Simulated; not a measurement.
# Cl_N in GaN (F-43m), charge +2, part 2 of 2

One charge state (+2) of a substitutional impurity in GaN (F-43m), run in a cell of 54 host atoms with 1 N taken out and 1 Cl put in.

Plane-wave PAW DFT, r2SCAN and PBEsol; relaxation and single points of a defect supercell at fixed charge in a uniform background.

So far: Set-up; Relaxing the atoms, r2SCAN.

**3. Single point on the relaxed structure**

Level of this step: plane-wave PAW DFT, r2SCAN; single point of a charged defect supercell on the structure relaxed with r2SCAN; PAW set soft_1.

This run also reports how far each state near the gap is spread.

qp2.point/input.yaml

```yaml
crystal:
  checkpoint: "../qp2.relax.run"
  host: checkpoint
total_charge: 2
basis:
  ecutwfc: 500
  xc_grid: 2
hamiltonian:
  xc: r2scan
  pseudopotentials: { kind: paw, paw: { folder: soft_1 } }
kpoints:
  mp_grid: { grid: [2, 2, 2], shift: [0.5, 0.5, 0.5] }
scf:
  occupations: { method: fixed }
  max_iter: 100
output:
  forces: true
  eigenvalues: true
  charged_corrections:
    epsilon: 6.0
    static_epsilon: 10.56
    defect_position: [0.416667, 0.416667, 0.416667]
  eigenstates: { localisation: true }
  populations: true
checkpoint:
  read: "../qp2.relax.run"
  write: "../qp2.point.run"
  compress: false
  write_wavefunctions: false
  write_every: 100000
```

On the command line:

```console
$ dft run input.yaml --threads 4 --pin off --max-ram 15073MiB --backend cpu --events-out ev --progress --plain --runs-dir out
```

Numbers of over 12 decimals in the logs are rounded to 6 here.

The log of the run:

```text
[...]
Warning: at least one further symmetry operation maps every atom of the structure, as the run holds it, onto an atom to within 2.94e-5 (fractional), and is not used: no operation is sought that the atoms, as the run holds them, miss by more than 2.00e-5, [...]
crystal.checkpoint: the structure is that of <dir>, a `relax` run, at its step 6: its result, under r2scan at a charge of 2 e; 54 atoms read, 0 with a starting moment; crystal.structure_sha256 for this input is
[...]
Crystal: 54 atoms, lattice volume = 614.353 Å³
Basis set: ecut = 500 eV, 15593 PW (Γ), exchange–correlation on 144×144×144 points (8 copies of the dense FFT grid, shifted against one another)
Bands: 297, of which v1, the nominal top of the filled ones, is band 243 counted from 1 (242 counted from 0)
Symmetry: 1 space group operations
[...]
k-points: 4 of 8 (time reversal used)
[...]
SCF iter   1: F=—  HF=-113481.359029 eV  |F-HF|=—  |Δ(HF+E_count)|=         —  Δρ=1.70e-6  dr2=2.02e-8  dr2_τ=3.52e-10  ethr=1.31e-11  ⟨swp⟩=3.0  Hψ=2931  notcnv=0
[...]
SCF iter   2: F=-113481.359029 eV  HF=-113481.359029 eV  |F-HF|=1.83e-9  |Δ(HF+E_count)|=   5.73e-9  Δρ=1.16e-6  dr2=9.73e-9  dr2_τ=1.63e-10  ethr=4.15e-12  ⟨swp⟩=3.0  Hψ=2815  notcnv=0
SCF 1 converged in 2 iterations: F = -113481.359029 eV  dr2 = 9.73e-9
[...]
SCF converged after 2 iterations
Free energy (F): -113481.359029 eV
[...]
Internal energy: -113481.359029 eV  (E = F + TS)
E sigma→0 (E₀):  -113481.359029 eV
Fermi energy:    9.544923 eV
[...]
--- Forces (eV/Å), atoms counted from 1 ---
  atom   1  Ga    -0.00000731     0.00052481    -0.00027134
  atom   2  N     -0.00019332    -0.00071190    -0.00012244
  [... 7 atoms left out ...]
  atom  10  N     -0.00042862     0.00028636     0.00060823
  [... 11 atoms left out ...]
  atom  22  N      0.00044256    -0.00042745     0.00110431
  [... 3 atoms left out ...]
  atom  26  N      0.00095160     0.00090461    -0.00112022
  atom  27  Ga    -0.00052776    -0.00042676    -0.00026837
  atom  28  Cl    -0.00200081    -0.00120852    -0.00193210
  atom  29  Ga     0.00024631     0.00017369    -0.00068911
  [... 3 atoms left out ...]
  atom  33  Ga    -0.00011532    -0.00107952     0.00060025
  [... 6 atoms left out ...]
  atom  40  N      0.00048467    -0.00049888     0.00095977
  [... 3 atoms left out ...]
  atom  44  N      0.00072190     0.00060851    -0.00114535
  atom  45  Ga    -0.00091130     0.00008970     0.00059574
  [... 9 atoms left out ...]
  max |Σ_I F_I| component: 4.27e-3 eV/Å
--- Charged-cell corrections in eV (Makov–Payne, q = +2.000 e, ε = 6.000 of the electrons, 10.560 with the ions) ---
[...]
E_corr1          = +1.630788  (monopole, q²α_M/2εL)
  F Makov-Payne    = n/a  (the rows are of the electrons' constant alone; dft place-levels tells what screens the charge)
[...]
--- Band table (eV) ---
[...]
[... further k-points left out ...]
--- Löwdin populations: 54 sites ---
  site symbol       q [e]
     0     Ga     12.1371
     1      N      5.7855
  [... 7 atoms left out ...]
     9      N      5.7890
  [... 11 atoms left out ...]
    21      N      5.7890
  [... 3 atoms left out ...]
    25      N      5.7890
    26     Ga     12.1716
    27     Cl      6.8735
    28     Ga     12.1717
  [... 3 atoms left out ...]
    32     Ga     12.1717
  [... 6 atoms left out ...]
    39      N      5.7890
  [... 3 atoms left out ...]
    43      N      5.7890
    44     Ga     12.1717
  [... 9 atoms left out ...]
  spilling = 0.001658 (of n_electrons = 486.000000)
```

Run time: 55 s. Hardware: 4 threads of Intel Xeon Platinum 8259CL at 2.50GHz (Skylake/Cascade Lake), shared host; peak memory 4.2 GiB; 3.3 min of CPU time.

States next to the filling edge at the first k-point, on the run's own zero (eigenstates.tsv). The participation number counts the atoms that a state is spread over, of 54; bands count from 0.

```tsv
spin	band	energy (eV)	occupation	participation	largest share on	share
both	237	8.853	2.00	33.3	N32	0.04
both	238	8.873	2.00	26.3	N54	0.08
both	239	9.072	2.00	35.1	N38	0.04
both	240	9.073	2.00	35.1	N6	0.04
both	241	9.545	2.00	30.4	N6	0.05
both	242	9.545	2.00	30.4	N52	0.05
both	243	12.422	0.00	52.5	N2	0.03
both	244	13.800	0.00	36.9	Ga27	0.08
both	245	14.022	0.00	33.4	Ga33	0.07
both	246	14.022	0.00	33.4	Ga45	0.09
both	247	14.145	0.00	44.4	Ga27	0.06
```

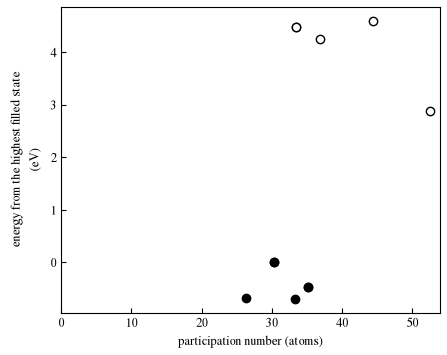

States next to the filling edge at the first k-point: energy against spread. Filled marks are occupied, open marks empty.

Under r2SCAN at the first k-point of a 2×2×2 shifted mesh, the highest filled state is spread over 30 of 54 atoms, and the lowest empty one, 2.88 eV above it, is spread over 52 of 54 atoms.

Valence electrons by atom (Löwdin), nearest atoms first, with the excess over far atoms of the same element, which can also hold differences between inequivalent host sites (the log counts sites from 0):

```tsv
atom	distance from the centre (Å)	electrons	excess
Cl28	0.01	6.874	-
Ga27	2.32	12.172	0.029
Ga45	2.32	12.172	0.029
Ga29	2.33	12.172	0.029
Ga33	2.33	12.172	0.029
N22	3.20	5.789	0.001
N26	3.20	5.789	0.001
N40	3.20	5.789	0.001
```

**4. Single point, PBEsol**

PBEsol on the same structure is run to see how far the result rests on the functional, though not on the errors that semilocal functionals share.

qp2.pbesol/input.yaml

```yaml
crystal:
  checkpoint: "../qp2.relax.run"
  host: checkpoint
total_charge: 2
basis:
  ecutwfc: 420
  xc_grid: 2
hamiltonian:
  xc: pbesol
  pseudopotentials: { kind: paw, paw: { folder: soft_1 }, xc_functional: pbe }
kpoints:
  mp_grid: { grid: [2, 2, 2], shift: [0.5, 0.5, 0.5] }
scf:
  occupations: { method: fermi_dirac, width: 0.01 }
  max_iter: 100
output:
  forces: true
  eigenvalues: true
  charged_corrections:
    epsilon: 6.0
    static_epsilon: 10.56
    defect_position: [0.416667, 0.416667, 0.416667]
checkpoint:
  write: "../qp2.pbesol.run"
  compress: false
  write_wavefunctions: false
  write_every: 100000
```

The log of the run:

```text
[...]
Crystal: 54 atoms, lattice volume = 614.353 Å³
Basis set: ecut = 420 eV, 12039 PW (Γ), exchange–correlation on 128×128×128 points (8 copies of the dense FFT grid, shifted against one another)
Bands: 297, of which v1, the nominal top of the filled ones, is band 243 counted from 1 (242 counted from 0)
Symmetry: 1 space group operations
[...]
k-points: 4 of 8 (time reversal used)
[...]
SCF iter   1: F=—  HF=-112043.843333 eV  |F-HF|=—  |Δ(HF+E_count)|=         —  Δρ=1.20e-1  dr2=7.97e1  ethr=3.10e-3  ⟨swp⟩=5.0  Hψ=3772  notcnv=0  defer=17
[...]
SCF iter   5: F=—  HF=-112019.465529 eV  |F-HF|=—  |Δ(HF+E_count)|=   5.05e-2  Δρ=3.04e-3  dr2=3.76e-2  ethr=1.74e-5  ⟨swp⟩=3.0  Hψ=2310  notcnv=0  defer=129
[...]
--- Forces (eV/Å), atoms counted from 1 ---
  atom   1  Ga     0.00402177     0.00451280     0.00375370
  atom   2  N     -0.00757229    -0.00824846    -0.00768257
  [... 7 atoms left out ...]
  atom  10  N      0.05757850    -0.00669045    -0.00635568
  [... 11 atoms left out ...]
  atom  22  N     -0.00651563     0.05757900    -0.00598708
  [... 3 atoms left out ...]
  atom  26  N     -0.00602460    -0.00618465     0.05691878
  atom  27  Ga     0.00016922     0.00027714     0.00043747
  atom  28  Cl    -0.00289392    -0.00217063    -0.00285208
  atom  29  Ga    -0.00028403    -0.00033564    -0.00050456
  [... 3 atoms left out ...]
  atom  33  Ga    -0.00062594    -0.00090095     0.00008299
  [... 6 atoms left out ...]
  atom  40  N     -0.00648865     0.00698692    -0.05607838
  [... 3 atoms left out ...]
  atom  44  N     -0.00623512    -0.05641818     0.00638000
  atom  45  Ga    -0.00071960    -0.00044133     0.00004772
  [... 9 atoms left out ...]
  max |Σ_I F_I| component: 4.51e-7 eV/Å
[...]
E_corr1          = +1.630788  (monopole, q²α_M/2εL)
[...]
--- Band table (eV) ---
[...]
[... further k-points left out ...]
[key lines of the parts left out:]
SCF converged after 11 iterations
Free energy (F): -112019.440672 eV
Fermi energy:    10.895502 eV
```

It took 56 s on 4 threads; peak memory 3.3 GiB.

Reading the cycles: dr2 is the Hartree energy of the density residual (eV), the measure of convergence; HF is the Harris–Foulkes estimate of the energy, which meets the free energy F at convergence.

Under PBEsol at a 2×2×2 shifted mesh the largest force component on this structure is 0.06 eV/Å. Filled and empty levels lie 2.43 eV apart, against 2.88 eV under r2SCAN at the same k-points.

From the caveats of place-levels on the r2SCAN run of this state at a 2×2×2 shifted mesh, each cut to its opening words:

- charge +2: it parts from the run at its places by a charge that spreads by about 2.7 Å along one vector (1.3 Å or more is wide), by its potential at epsilon 6, taken for [...]
- charge +2: its alignment with the host at atomic sites is doubtful: the mean over the far sites moves by -0.2063 eV from their farther parts to their nearer, more than [...]

**5. What came out**

```
charge                                                                 : +2
total moment                                                           : none, the run has no spin polarisation
energy gained in the first finished relaxation of this state as set up : 8.93 eV, from the randomly displaced start
largest displacement from the ideal sites (r2SCAN)                     : 0.38 Å
neighbours of Cl28 (r2SCAN)                                            : Ga 2.32, Ga 2.32, Ga 2.32, Ga 2.32, N 3.20, N 3.20, N 3.20, N 3.20, N 3.20, N 3.20, N 3.20, N 3.20, N 3.20, N 3.20 Å
move of Cl28 off its site                                              : 0.00 Å
highest filled state at the first k-point                              : spread over 30 of 54 atoms
lowest empty state at the first k-point                                : 2.88 eV above it, spread over 52 of 54 atoms
```

In words: At charge +2 the cell relaxes by 8.93 eV from its start (a figure that depends in part on that start) in its first finished relaxation; after the last one (r2SCAN) atoms stand up to 0.38 Å from the ideal sites; at the first k-point the highest filled state is spread over 30 of 54 atoms and the lowest empty one lies 2.88 eV above it. place-levels (r2SCAN) holds charge +2 at 0 μB, and puts (+2/+1) at 2.25 eV (with band filling) above the valence top, with a gap of 2.17 eV. The energy fell by 8.932 eV from the randomly displaced start; against the sites as typed, Ga33 ends farthest off, by 0.38 Å, once the mean shift is taken out. Against a neutral run at the same places, place-levels reads the difference in charge as wide (2.68 Å where it is widest against the cell, wide from 1.35 Å); the carrier so read can be that of either run. Keep in mind: r2SCAN makes the gap too small and tends to spread out bound carriers.

[Logs are printed without paths, hosts, clocks, repeated set-up lines and the standing remarks that a program may print on its own settings, such as how far it seeks lower states.]

[Hosts, paths, dates, database ids (printed as entryN), source tags and the programs' standing remarks are cut or masked in the printed files.]

[A defect's name tells the site on which it was built; relaxed atoms can leave that site.]

[For some hosts the program warned that the k-mesh of the response run may be too coarse for force constants and the static dielectric constant; such warnings are not shown here.]
